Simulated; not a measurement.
**NaGeH (singlet): inputs that go wrong at distance Ge1–Na2 = 3.127 Å**

3 inputs are run for NaGeH (singlet) as typed; the log has to tell whether the result can be used and what must change.

The runs use an electronic-structure code, Gaussian basis; the settings change from run to run.

38 further runs of the same task are left out: 23 for a known fault of the program, 14 that didn't finish, 1 set aside as unsound or not needed. Runs told in other sessions of the task aren't counted.

### Step 1. What is computed

The geometry derives from a PBE0/def2-TZVP stationary point (not a proven minimum). One bond is set to the value named and the two fragments are kept rigid. No spin-orbit coupling is included. The filled d shell of Ge may be among the frozen orbitals whatever the setting's name suggests.

3 atoms, charge 0, spin multiplicity 1.

Atoms are counted from 1 here; the program's logs count them from 0.

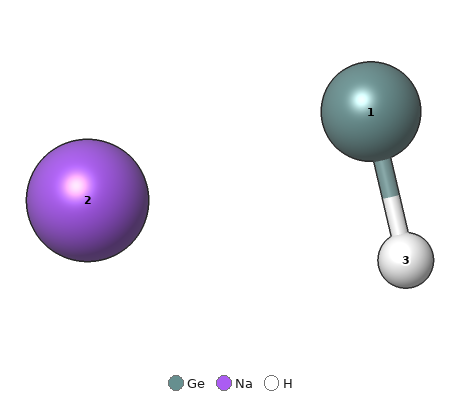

The structure; germanium teal, sodium purple, hydrogen white; atoms are numbered from 1 in the order of the file.

### Step 2. Attempt 1

File in.yaml:

```yaml
crystal:
  periodic: [false, false, false]
  atoms:
    - {symbol: Ge, position_ang: [0.000000, -0.027691, 0.744804]}
    - {symbol: Na, position_ang: [0.000000, 0.018286, -2.381858]}
    - {symbol: H, position_ang: [0.000000, 1.578576, 0.650674]}
basis:
  gaussian: {orbitals: 6-31G}
magnetization: {spin_polarized: false, initial_magnetization: 1}
correlation: {method: ccsd, electrons: all}
output: {forces: true}
```

Launch:

```
dft run in.yaml --threads 1 --pin off --events-out ev --progress --plain --max-ram 2393MiB
```

What it wrote:

```text
Error: a molecule whose nuclei and cores have a total charge of 44 cannot have a net charge of 0 together with 1 unpaired electrons
```

It took 0.03 s on 1 thread of INTEL XEON PLATINUM 8581C at 2.10GHz, shared host.

**Diagnosis.** The run was refused. The number of unpaired electrons doesn't fit the electron count. To mend it, make charge and initial_magnetization agree.

### Step 3. Attempt 2

File in.yaml:

```yaml
crystal:
  periodic: [false, false, false]
  atoms:
    - {symbol: Ge, position_ang: [0.000000, -0.027691, 0.744804]}
    - {symbol: Na, position_ang: [0.000000, 0.018286, -2.381858]}
    - {symbol: H, position_ang: [0.000000, 1.578576, 0.650674]}
basis:
  gaussian: {orbitals: 6-31G}
correlation: {active_space: {window: {electrons: 2, orbitals: 2}}}
accuracy: high
magnetization: {spin_polarized: true, initial_magnetization: 0}
```

Same command.

What it wrote:

```text
Error: invalid value for `correlation.active_space`: it starts from restricted Hartree–Fock orbitals; set hamiltonian.xc: hf without magnetization.spin_polarized
```

Wall time 0.03 s (1 thread of INTEL XEON PLATINUM 8581C at 2.10GHz, shared host).

**Diagnosis.** The run was refused. An active space is asked on unrestricted orbitals. Cure: drop spin_polarized: true.

### Step 4. Attempt 3

File in.yaml:

```yaml
crystal:
  periodic: [false, false, false]
  atoms:
    - {symbol: Ge, position_ang: [0.000000, -0.027691, 0.744804]}
    - {symbol: Na, position_ang: [0.000000, 0.018286, -2.381858]}
    - {symbol: H, position_ang: [0.000000, 1.578576, 0.650674]}
basis:
  gaussian: {orbitals: cc-pVTZ-DK}
correlation: {active_space: {ras: {orbitals: [3, 0, 69], electrons: 6, max_holes: 2, max_particles: 2}, fixed_orbitals: true}}
output: {forces: true}
```

Launched as before.

What it wrote:

```text
Functional definition: HF
  name "HF"
  cite "Fock, Z. Phys. 61, 126 (1930) doi:10.1007/BF01340294"
  parent pbe
  exchange = exact_x
  correlation = 0
564 factors; integrals over basis functions are off by at most 9.6e-4 eV
mean field evaluation 1: about -61489.4250 eV, gradient 6.0e0 eV
mean field evaluation 2: about -61489.4634 eV, gradient 6.0e0 eV
mean field evaluation 4: about -61489.6821 eV, gradient 6.0e-1 eV
mean field evaluation 8: about -61489.6848 eV, gradient 6.8e-2 eV
mean field evaluation 16: about -61482.9163 eV, gradient 1.6e1 eV
mean field evaluation 32: about -61474.3487 eV, gradient 1.8e1 eV
mean field evaluation 64: about -61484.5121 eV, gradient 1.2e1 eV
mean field evaluation 96: about -61488.0733 eV, gradient 1.5e-1 eV
mean field -61489.68492983 eV, -2259.7042419657 hartree, gradient 1.7e-6 eV, S^2 0.000000; 7 other end points of the search recorded, 0 dependent functions left out
reference -61489.68492983 eV, -2259.7042419657 hartree; 22, 22 occupied and 69, 69 virtual orbitals, 564 factors
Error: with vectors over 31276 determinants and the model space of their search the run needs 2.67 GiB of the host's memory, and 2.33 GiB are given
refused for memory
```

Wall time 3.7 s (1 thread of INTEL XEON PLATINUM 8581C at 2.10GHz, shared host).

Diagnosis: The program refused it for memory. The method needs more than --max-ram allows. Cure: a smaller space or basis, or more memory.

### Step 5. Summary

```tsv
attempt	level	ended	cause	time
1	CCSD on ROHF/6-31G	refused	the number of unpaired electrons doesn't fit the electron count	0.03 s
2	CASSCF(2,2)/6-31G	refused	an active space is asked on unrestricted orbitals	0.03 s
3	CISD/cc-pVTZ-DK	out of memory	the method needs more than --max-ram allows	3.7 s
```

2 refused, 1 out of memory.

Hardware for the timed runs behind this: one thread of Intel Xeon Platinum 8581C. The machines were shared with other jobs. The program was a development build.
